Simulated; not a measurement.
## Geometry relaxation of SrTiO$_{3}$

- system: SrTiO$_{3}$ (P4/mmm, 5 atoms in the cell)
- method: DFT PBE, scalar-relativistic, plane waves, PAW, no spin polarisation

The structure derives from an entry of the Crystallography Open Database. It belongs to a series of runs on one base structure; here: film's bulk on the substrate's plane, third vector and atoms relaxed. Figures and captions count atoms from 1; the log counts them from 0 in places.

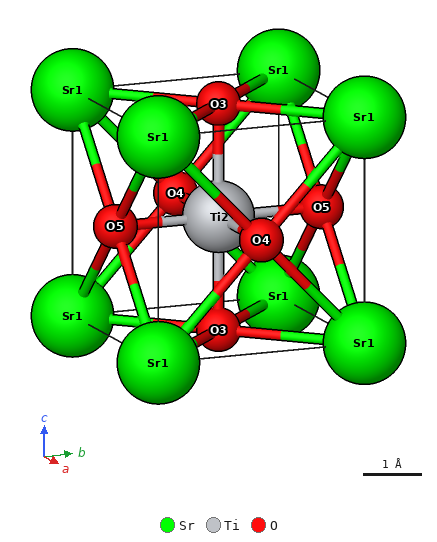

Figure 1. The input geometry (ball-and-stick view of the cell of the calculation, seen slightly off an axis; atoms are numbered from 1 in the order of the input).

### Input file
```yaml
crystal:
  lattice:
    - [3.8677061084, 0.0, 0.0]
    - [0.0, 3.8677061084, 0.0]
    - [0.0, 0.0, 4.0204530751]
  atoms:
    - { symbol: Sr, position: [0.0, 0.0, 0.0] }
    - { symbol: Ti, position: [0.5, 0.5, 0.5] }
    - { symbol: O, position: [0.5, 0.5, 0.0] }
    - { symbol: O, position: [0.0, 0.5, 0.5] }
    - { symbol: O, position: [0.5, 0.0, 0.5] }
basis:
  ecutwfc: 420
kpoints:
  mp_grid: { grid: [7, 7, 7] }
hamiltonian:
  xc: pbe
scf:
  occupations: { method: gaussian, width: 0.02 }
output:
  forces: true
  stress: true
  eigenvalues: true
relax:
  adjacent_minimum: "off"
  f_tol: 0.01
  max_steps: 50
  cell: { fix: [a, b, gamma], stress_tol: 0.1 }
```

Machine: 4 threads of AMD EPYC (Zen 3), 32 GiB of memory available, shared host.

Launch command:
```bash
dft run input.yaml --threads 4 --pin off --max-ram 10240MiB --backend cpu --events-out ev --progress --plain --runs-dir out
```

### The program's output
```
Engine: dft, x86_64-unknown-linux-gnu
Pseudopotentials: kind: paw
Pseudopotential: Sr, paw, valence charge 10, recommended cutoff 420 eV (normal), Sr.paw
Pseudopotential: Ti, paw, valence charge 12, recommended cutoff 420 eV (normal), Ti.paw
Pseudopotential: O, paw, valence charge 6, recommended cutoff 420 eV (normal), O.paw
Functional definition: PBE
  parameter kappa = 0.804
  parameter beta = 0.06672455060314922
  exchange = pbe_x(kappa = kappa, mu = beta*pi^2/3)
  correlation = pbe_c(beta = beta)
Crystal: 5 atoms, lattice volume = 60.143 Å³
Basis set: ecut = 420 eV, 1189 PW (Γ), exchange–correlation on 54×54×54 points (8 copies of the dense FFT grid, shifted against one another)
Bands: 25, of which v1, the nominal top of the filled ones, is band 20 counted from 1 (19 counted from 0)
Symmetry: 16 space group operations
Space group: P4/mmm (ITA 123), of the structure as read, at distance tolerance 3.9e-5 Å
k-points: 40 of 343
Non-local potential: Sr, projectors of the file, l = 0: 3, l = 1: 2, l = 2: 2
Non-local potential: Ti, projectors of the file, l = 0: 3, l = 1: 2, l = 2: 3, l = 3: 1
Non-local potential: O, projectors of the file, l = 0: 2, l = 1: 2, l = 2: 1
PAW form: soft (Blöchl's): semilocal exchange-correlation on the pseudo side does not see the compensation charge
PAW one-centre angular grid: Sr, 110 points (default); XC on 64 Gauss nodes
PAW one-centre angular grid: Ti, 590 points (default); XC on 64 Gauss nodes
PAW one-centre angular grid: O, 110 points (default); XC on 64 Gauss nodes
Initial density: superposition of atomic densities (neutral atoms: chi_scale 0, normalization atom), corrected by the library's trained network
Initial wavefunctions: pseudopotential atomic-orbital guess
Functional: x = pbe(κ = 0.804, μ = 0.2195149727645171), c = pbe(β = 0.06672455060314922)
SCF iter   1: F=—  HF=-7754.437231 eV  |F-HF|=—  |Δ(HF+E_count)|=         —  Δρ=1.90e-3  dr2=1.18e-3  ethr=1.77e-3  ⟨swp⟩=7.5  Hψ=5279  notcnv=0
preconditioner: auto → Resta (q_TF=auto, 2.549 Å⁻¹)  ε∞=5.6  [insulator: Δε(μ)=1.882 eV  Ē_g=12.189 eV  σ=0.020 eV  W_gap=1.00  n_scr=18 (ndim 8)  ℏωp=26.2 eV  f_vac=0.000  D(μ)=0.00/eV (n_scr^D=0)  ε∞_Penn≈5.6]
SCF iter   2: F=—  HF=-7754.439762 eV  |F-HF|=—  |Δ(HF+E_count)|=   2.53e-3  Δρ=8.94e-4  dr2=1.84e-4  ethr=2.94e-6  ⟨swp⟩=3.2  Hψ=2323  notcnv=0  defer=24
SCF iter   3: F=—  HF=-7754.439888 eV  |F-HF|=—  |Δ(HF+E_count)|=   1.27e-4  Δρ=2.12e-4  dr2=1.58e-5  ethr=4.61e-7  ⟨swp⟩=2.5  Hψ=1463  notcnv=0  defer=24
SCF iter   4: F=—  HF=-7754.439263 eV  |F-HF|=—  |Δ(HF+E_count)|=   6.26e-4  Δρ=5.94e-5  dr2=2.46e-6  ethr=3.94e-8  ⟨swp⟩=2.0  Hψ=1741  notcnv=0  defer=24
SCF iter   5: F=—  HF=-7754.439262 eV  |F-HF|=—  |Δ(HF+E_count)|=   9.18e-8  Δρ=2.17e-5  dr2=4.19e-7  ethr=6.16e-9  ⟨swp⟩=1.9  Hψ=1027  notcnv=0  defer=24
SCF iter   6: F=-7754.439262 eV  HF=-7754.439262 eV  |F-HF|=1.52e-8  |Δ(HF+E_count)|=   3.49e-8  Δρ=4.85e-6  dr2=2.83e-8  ethr=2.50e-10  ⟨swp⟩=8.8  Hψ=4493  notcnv=0
SCF 1 converged in 6 iterations: F = -7754.439262 eV  dr2 = 2.83e-8
  greatest PAW one-centre occupation: 0.999 electrons in one spin orbital (limit 2), on the Ti atom at site 1 (counted from 0), in its partial waves of l = 0
relax step   1: F+E_penalty+E_count = -7754.43926237 eV  Δ(F+E_penalty+E_count) = +0.000e0 eV  max|allowed force component| = 6.437e-29 eV/Å  Δτ_max = 0.0000 Å  P = +2.891 GPa  Ω = 60.143 Å³  fix = [a, b, gamma]  reactions: a +5.703, b +5.703 GPa  (6 SCF iters, dr2 threshold 1.00e-7 eV, accepted)
Crystal: 5 atoms, lattice volume = 59.809 Å³
Initial density: handed on by an earlier stage of this run
Initial wavefunctions: those handed on with the density
iter 1 solved again at ethr=1.01e-6 eV; its pass at ethr=3.10e-3 eV (dr2=4.06e-4 eV) is discarded
SCF iter   1: F=—  HF=-7754.445173 eV  |F-HF|=—  |Δ(HF+E_count)|=         —  Δρ=9.91e-4  dr2=4.00e-4  ethr=1.01e-6  ⟨swp⟩=3.1  Hψ=5799  notcnv=0
preconditioner: auto → Resta (q_TF=auto, 2.551 Å⁻¹)  ε∞=5.6  [insulator: Δε(μ)=1.922 eV  Ē_g=12.248 eV  σ=0.020 eV  W_gap=1.00  n_scr=18 (ndim 8)  ℏωp=26.3 eV  f_vac=0.000  D(μ)=0.00/eV (n_scr^D=0)  ε∞_Penn≈5.6]
SCF iter   2: F=—  HF=-7754.444471 eV  |F-HF|=—  |Δ(HF+E_count)|=   7.02e-4  Δρ=4.16e-4  dr2=8.03e-5  ethr=1.00e-6  ⟨swp⟩=2.0  Hψ=1351  notcnv=0
SCF iter   3: F=—  HF=-7754.444456 eV  |F-HF|=—  |Δ(HF+E_count)|=   1.44e-5  Δρ=1.21e-4  dr2=1.04e-5  ethr=2.01e-7  ⟨swp⟩=2.1  Hψ=1453  notcnv=0
SCF iter   4: F=—  HF=-7754.444456 eV  |F-HF|=—  |Δ(HF+E_count)|=   3.36e-7  Δρ=3.28e-5  dr2=5.30e-7  ethr=2.59e-8  ⟨swp⟩=2.3  Hψ=1534  notcnv=0
iter 5 did not close the SCF: its close was put off for the readings that it lacked (scf_convergence_deferred on its scf_iter line)
SCF iter   5: F=-7754.444456 eV  HF=-7754.444456 eV  |F-HF|=1.22e-8  |Δ(HF+E_count)|=   1.69e-7  Δρ=8.39e-6  dr2=4.60e-8  ethr=1.33e-9  ⟨swp⟩=2.1  Hψ=1627  notcnv=0
SCF iter   6: F=-7754.444456 eV  HF=-7754.444456 eV  |F-HF|=1.10e-9  |Δ(HF+E_count)|=   7.98e-9  Δρ=2.84e-6  dr2=5.21e-9  ethr=1.15e-10  ⟨swp⟩=2.3  Hψ=3303  notcnv=0
SCF 2 converged in 6 iterations: F = -7754.444456 eV  dr2 = 5.21e-9
relax step   2: F+E_penalty+E_count = -7754.44445601 eV  Δ(F+E_penalty+E_count) = -5.194e-3 eV  max|allowed force component| = 3.881e-29 eV/Å  Δτ_max = 0.0000 Å  P = +3.840 GPa  Ω = 59.809 Å³  energy of the carried Pulay correction = +1.184e-3 eV  fix = [a, b, gamma]  reactions: a +6.316, b +6.316 GPa  (6 SCF iters, dr2 threshold 5.00e-7 eV, accepted)
Crystal: 5 atoms, lattice volume = 59.581 Å³
Basis set: ecut = 420 eV, 1181 PW (Γ), exchange–correlation on 54×54×54 points (8 copies of the dense FFT grid, shifted against one another)
iter 1 solved again at ethr=4.97e-7 eV; its pass at ethr=3.10e-3 eV (dr2=1.99e-4 eV) is discarded
SCF iter   1: F=—  HF=-7754.446693 eV  |F-HF|=—  |Δ(HF+E_count)|=         —  Δρ=6.96e-4  dr2=1.95e-4  ethr=4.97e-7  ⟨swp⟩=3.2  Hψ=5906  notcnv=0
preconditioner: auto → Resta (q_TF=auto, 2.553 Å⁻¹)  ε∞=5.6  [insulator: Δε(μ)=1.931 eV  Ē_g=12.274 eV  σ=0.020 eV  W_gap=1.00  n_scr=18 (ndim 8)  ℏωp=26.3 eV  f_vac=0.000  D(μ)=0.00/eV (n_scr^D=0)  ε∞_Penn≈5.6]
SCF iter   2: F=—  HF=-7754.446035 eV  |F-HF|=—  |Δ(HF+E_count)|=   6.58e-4  Δρ=2.88e-4  dr2=3.80e-5  ethr=4.88e-7  ⟨swp⟩=2.0  Hψ=1367  notcnv=0
SCF iter   3: F=—  HF=-7754.446028 eV  |F-HF|=—  |Δ(HF+E_count)|=   6.84e-6  Δρ=8.49e-5  dr2=5.00e-6  ethr=9.51e-8  ⟨swp⟩=2.1  Hψ=1438  notcnv=0
iter 4 did not close the SCF: its close was put off for the readings that it lacked (scf_convergence_deferred on its scf_iter line)
SCF iter   4: F=-7754.446028 eV  HF=-7754.446028 eV  |F-HF|=3.50e-8  |Δ(HF+E_count)|=   1.57e-7  Δρ=2.25e-5  dr2=2.46e-7  ethr=1.25e-8  ⟨swp⟩=2.3  Hψ=1538  notcnv=0
iter 5 did not close the SCF: its close was put off for the readings that it lacked (scf_convergence_deferred on its scf_iter line)
SCF iter   5: F=-7754.446028 eV  HF=-7754.446028 eV  |F-HF|=5.49e-9  |Δ(HF+E_count)|=   7.67e-8  Δρ=5.64e-6  dr2=2.11e-8  ethr=6.15e-10  ⟨swp⟩=2.1  Hψ=1642  notcnv=0
SCF iter   6: F=-7754.446028 eV  HF=-7754.446028 eV  |F-HF|=4.74e-10  |Δ(HF+E_count)|=   3.59e-9  Δρ=1.95e-6  dr2=2.45e-9  ethr=5.28e-11  ⟨swp⟩=2.0  Hψ=3149  notcnv=0
SCF 3 converged in 6 iterations: F = -7754.446028 eV  dr2 = 2.45e-9
relax step   3: F+E_penalty+E_count = -7754.44602830 eV  Δ(F+E_penalty+E_count) = -1.572e-3 eV  max|allowed force component| = 5.301e-29 eV/Å  Δτ_max = 0.0000 Å  P = +4.514 GPa  Ω = 59.581 Å³  energy of the carried Pulay correction = +1.998e-3 eV  fix = [a, b, gamma]  reactions: a +6.744, b +6.744 GPa  (6 SCF iters, dr2 threshold 5.00e-7 eV, accepted)
Initial wavefunctions: pseudopotential atomic-orbital guess (no wavefunctions were taken with the density)
iter 1 solved again at ethr=3.56e-7 eV; its pass at ethr=3.10e-3 eV (dr2=1.43e-4 eV) is discarded
SCF iter   1: F=—  HF=-7754.444845 eV  |F-HF|=—  |Δ(HF+E_count)|=         —  Δρ=8.56e-5  dr2=6.73e-7  ethr=3.56e-7  ⟨swp⟩=4.0  Hψ=8053  notcnv=0
preconditioner: auto → Resta (q_TF=auto, 2.553 Å⁻¹)  ε∞=5.6  [insulator: Δε(μ)=1.927 eV  Ē_g=12.272 eV  σ=0.020 eV  W_gap=1.00  n_scr=18 (ndim 8)  ℏωp=26.3 eV  f_vac=0.000  D(μ)=0.00/eV (n_scr^D=0)  ε∞_Penn≈5.6]
SCF iter   2: F=—  HF=-7754.444232 eV  |F-HF|=—  |Δ(HF+E_count)|=   6.13e-4  Δρ=4.44e-5  dr2=1.72e-7  ethr=1.68e-9  ⟨swp⟩=3.0  Hψ=1954  notcnv=0
SCF iter   3: F=—  HF=-7754.444233 eV  |F-HF|=—  |Δ(HF+E_count)|=   3.99e-7  Δρ=1.61e-5  dr2=2.81e-8  ethr=4.31e-10  ⟨swp⟩=2.1  Hψ=1419  notcnv=0
SCF iter   4: F=—  HF=-7754.444233 eV  |F-HF|=—  |Δ(HF+E_count)|=   6.69e-8  Δρ=3.33e-6  dr2=2.86e-9  ethr=7.04e-11  ⟨swp⟩=2.0  Hψ=1607  notcnv=0
SCF iter   5: F=—  HF=-7754.444233 eV  |F-HF|=—  |Δ(HF+E_count)|=   1.04e-9  Δρ=7.26e-7  dr2=3.38e-10  ethr=7.16e-12  ⟨swp⟩=2.0  Hψ=1354  notcnv=0
SCF iter   6: F=-7754.444233 eV  HF=-7754.444233 eV  |F-HF|=2.00e-11  |Δ(HF+E_count)|=  1.82e-12  Δρ=2.97e-7  dr2=3.92e-11  ethr=1.00e-12  ⟨swp⟩=4.0  Hψ=3356  notcnv=0
SCF 4 converged in 6 iterations: F = -7754.444233 eV  dr2 = 3.92e-11
relax step   4: F+E_penalty+E_count = -7754.44423270 eV  Δ(F+E_penalty+E_count) = +1.796e-3 eV  max|allowed force component| = 9.940e-29 eV/Å  Δτ_max = 0.0000 Å  P = +4.458 GPa  Ω = 59.581 Å³  fix = [a, b, gamma]  reactions: a +6.710, b +6.710 GPa  stress off target by 4.57e-2 GPa on what of the cell is left free  SCF on the basis re-selected at this cell (its energy is not comparable with the rows above)  (6 SCF iters)
```

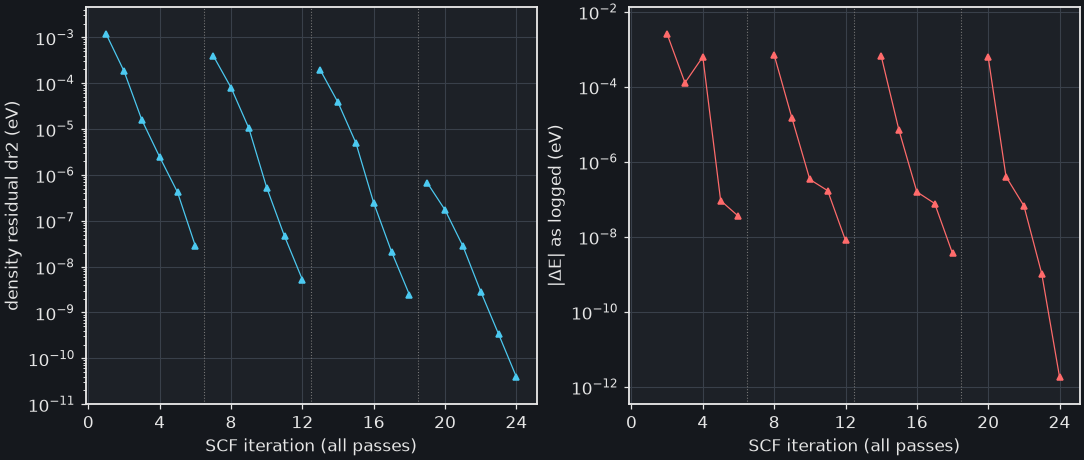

Figure 2. Convergence of the self-consistent field: density residual dr2 and size of the energy change against the SCF iteration. The dotted lines part the SCF passes of the relaxation: geometry steps, rejected trials and re-solves on a re-selected basis. The passes take 6, 6, 6 and 6 iterations.

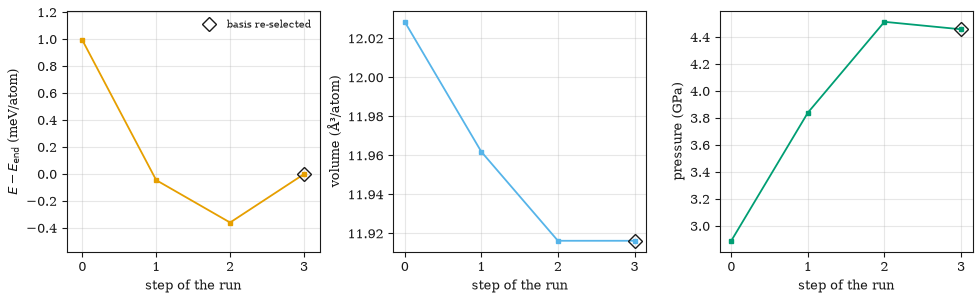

Figure 3. Progress of the relaxation, step by step (the first geometry is step 0 here and step 1 in the log).

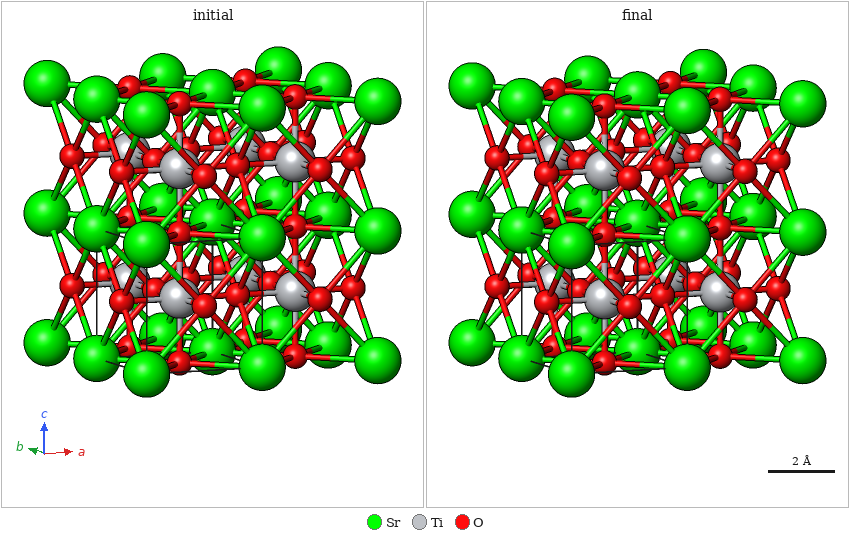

Figure 4. Before (left) and after (right) the relaxation, at one scale (ball-and-stick view of the cell of the calculation, repeated 2 × 2 × 2, seen slightly off an axis). After 2 geometry steps the energy has fallen by 1.4 meV per atom. All forces vanish by symmetry, so only the cell relaxes. The pressure goes from 2.89 to 4.46 GPa. The atoms keep their places relative to the cell (all moves are under 0.005 Å). The volume changes by −0.9 %, with a = b stay at 3.868 Å, c 4.020 → 3.983 Å (−0.9 %). Among the contacts that change: Ti2–O3 2.010 → 1.991 Å, Sr1–O4 2.789 → 2.776 Å. The space group stays P4/mmm (No. 123). A last SCF at the same geometry on a re-selected plane-wave basis shifts the energy by +0.4 meV per atom. (Atoms are counted from 1 in the order of the input.)

```
basis re-selected at this cell: Δ(F+E_penalty+E_count) = +1.796e-3 eV, ΔP = -0.055 GPa vs the last step (what re-selecting the basis moved, of the pressure what is left beyond the Pulay correction that the steps carried, after the strain that the cell walked since its last selection, with what the two solves' SCF thresholds leave and, on support functions, any second-order correction that the steps lacked; it is no measure of the basis error at this ecutwfc). This SCF's stress stands 4.57e-2 GPa from its target on what of the cell is left free (relax.cell.stress_tol is 1.00e-1 GPa) and its largest allowed force component is 9.94e-29 eV/Å (relax.f_tol is 1.00e-2 eV/Å): within both
SCF converged after 6 iterations
Free energy (F): -7754.444233 eV
Harris-Foulkes:  -7754.444233 eV  (|F-HF|=2.00e-11)
Internal energy: -7754.444233 eV  (E = F + TS)
E sigma→0 (E₀):  -7754.444233 eV
Fermi energy:    10.894774 eV
--- Per-component energies (eV) ---
  E_band       = -205.086537
  E_kinetic    = 1048.594582
  E_local      = -2386.056508  (includes V_loc(G=0)·N_el)
  E_nonlocal   = 348.054045
  E_hartree    = 835.608337
  E_xc         = -496.680259
  E_vxc        = -572.537565  (∫ρ·V_xc dr)
  E_paw        = -4213.771558  (= ΣΔE_a)
  E_vpaw       = -314.365172  (= ΣTr[D̂ρ^β])
  E_aug_tail   = 0.007540  (compensation charges beyond the density's cutoff)
  E_ewald      = -2890.200412
  E_smearing   = -0.000000  (= −TS)
  E_closure    = 0.000000  (closes the sum)
  Σ components = -7754.444233   (vs F -7754.444233, Δ=0.00e0)
--- Forces (eV/Å), atoms counted from 1 ---
  atom   1  Sr    -0.00000000     0.00000000     0.00000000
  atom   2  Ti     0.00000000    -0.00000000     0.00000000
  atom   3  O      0.00000000     0.00000000     0.00000000
  atom   4  O      0.00000000     0.00000000     0.00000000
  atom   5  O     -0.00000000    -0.00000000     0.00000000
  max |Σ_I F_I| component: 1.34e-28 eV/Å
--- Stress (GPa, compression-positive) ---
        6.710255       0.000000      -0.000000
        0.000000       6.710255      -0.000000
       -0.000000      -0.000000      -0.045723
  P = ⅓ Tr σ = 4.4583 GPa (44.583 kbar)
--- Band table (eV; the first three rows and the last of 40) ---
  k-point 0: bands = ["-46.4047", "-22.7283", "-22.6768", "-22.6768", "-22.6514", "-7.4443", "-6.5142", "-6.3736", "-4.7507", "-4.7097", "-4.7097", "7.0773", "7.2227", "7.2227", "8.7479", "8.8524", "8.8524", "9.6240", "9.6499", "9.6499", "11.8582", "11.8582", "11.9065", "14.2006", "14.4514"]
  k-point 1: bands = ["-46.4046", "-22.7522", "-22.6763", "-22.6763", "-22.6341", "-7.4759", "-6.5082", "-6.3613", "-4.7024", "-4.7024", "-4.6218", "6.8660", "7.2087", "7.2087", "8.5927", "8.6294", "8.6294", "9.0382", "9.5378", "9.5378", "11.9323", "12.2578", "12.2578", "14.4584", "14.7897"]
  k-point 2: bands = ["-46.4042", "-22.7918", "-22.6753", "-22.6753", "-22.6093", "-7.5836", "-6.4945", "-6.2478", "-4.6860", "-4.6860", "-4.3727", "6.3742", "7.1816", "7.1816", "8.0866", "8.1913", "8.1913", "8.2800", "9.3893", "9.3893", "11.9918", "13.0063", "13.0063", "14.4664", "15.7472"]
  k-point 39: bands = ["-46.4010", "-22.7476", "-22.7466", "-22.6983", "-22.6675", "-6.2817", "-6.1519", "-6.1134", "-4.9501", "-4.9151", "-4.8152", "5.4737", "5.7829", "6.0697", "6.1100", "6.3245", "6.3856", "9.8013", "9.8478", "9.9311", "14.3221", "14.3354", "14.4684", "17.1194", "17.1313"]
--- Relaxed structure (3 steps of the walk, 3 accepted, 1 SCFs on fresh bases) ---
  F+E_penalty+E_count = -7754.44423270 eV   max|allowed force component| = 9.940e-29 eV/Å   (the final SCF, on the basis selected at the relaxed cell)
  cell:  # Å, volume = 59.5814 Å³
    - [3.8677061084, -8.741680537384557e-112, 1.1407344541186355e-33]
    - [-8.741680537384557e-112, 3.8677061084, -6.178978293142608e-34]
    - [1.185785376498279e-33, -6.423004122699011e-34, 3.9829369613922965]
  atoms:
    - { symbol: Sr, position: [1.157348144409308e-36, 2.9176844030442433e-37, -6.753009484041305e-47] }
    - { symbol: Ti, position: [0.5000000000000001, 0.5000000000000001, 0.5] }
    - { symbol: O, position: [0.5000000000000001, 0.5000000000000001, -5.663053867743344e-47] }
    - { symbol: O, position: [4.6828834585518165e-36, 0.5000000000000001, 0.5] }
    - { symbol: O, position: [0.5000000000000001, 1.5804123821385553e-36, 0.5] }
```

### Trajectory as extended XYZ (Å, eV, eV/Å), 4 frames, from step=1 to step=4
```
5
Lattice="3.8677 0.0000 0.0000 0.0000 3.8677 0.0000 0.0000 0.0000 4.0205" Properties=species:S:1:pos:R:3:forces:R:3 step=1 energy=-7754.43926 pressure_GPa=2.89
Sr    0.0000    0.0000    0.0000    0.0000   0.0000   0.0000
Ti    1.9339    1.9339    2.0102    0.0000   0.0000   0.0000
O     1.9339    1.9339    0.0000    0.0000   0.0000   0.0000
O     0.0000    1.9339    2.0102    0.0000   0.0000   0.0000
O     1.9339    0.0000    2.0102    0.0000   0.0000   0.0000
5
Lattice="3.8677 0.0000 0.0000 0.0000 3.8677 0.0000 0.0000 0.0000 3.9982" Properties=species:S:1:pos:R:3:forces:R:3 step=2 energy=-7754.44446 pressure_GPa=3.84
Sr    0.0000    0.0000    0.0000    0.0000   0.0000   0.0000
Ti    1.9339    1.9339    1.9991    0.0000   0.0000   0.0000
O     1.9339    1.9339    0.0000    0.0000   0.0000   0.0000
O     0.0000    1.9339    1.9991    0.0000   0.0000   0.0000
O     1.9339    0.0000    1.9991    0.0000   0.0000   0.0000
5
Lattice="3.8677 0.0000 0.0000 0.0000 3.8677 0.0000 0.0000 0.0000 3.9829" Properties=species:S:1:pos:R:3:forces:R:3 step=3 energy=-7754.44603 pressure_GPa=4.51
Sr    0.0000    0.0000    0.0000    0.0000   0.0000   0.0000
Ti    1.9339    1.9339    1.9915    0.0000   0.0000   0.0000
O     1.9339    1.9339    0.0000    0.0000   0.0000   0.0000
O     0.0000    1.9339    1.9915    0.0000   0.0000   0.0000
O     1.9339    0.0000    1.9915    0.0000   0.0000   0.0000
5
Lattice="3.8677 0.0000 0.0000 0.0000 3.8677 0.0000 0.0000 0.0000 3.9829" Properties=species:S:1:pos:R:3:forces:R:3 step=4 energy=-7754.44423 pressure_GPa=4.46
Sr    0.0000    0.0000    0.0000    0.0000   0.0000   0.0000
Ti    1.9339    1.9339    1.9915    0.0000   0.0000   0.0000
O     1.9339    1.9339    0.0000    0.0000   0.0000   0.0000
O     0.0000    1.9339    1.9915    0.0000   0.0000   0.0000
O     1.9339    0.0000    1.9915    0.0000   0.0000   0.0000
```

### Results in brief

- outcome: converged
- space group (tolerance 0.01 Å): P4/mmm (123)
- electrons treated: 40
- free energy: −7754.4442 eV
- Fermi energy: 10.895 eV
- gap on the k-point mesh: 1.93 eV
- pressure: 4.46 GPa
- final volume: 59.58 Å³
- largest force (length of the vector) at the end: under 0.001 eV/Å
- final cell: a = 3.868 Å, b = 3.868 Å, c = 3.983 Å, α = 90.00°, β = 90.00°, γ = 90.00°
- wall time: 6.8 s (CPU time 23 s)
- peak memory: 0.45 GiB
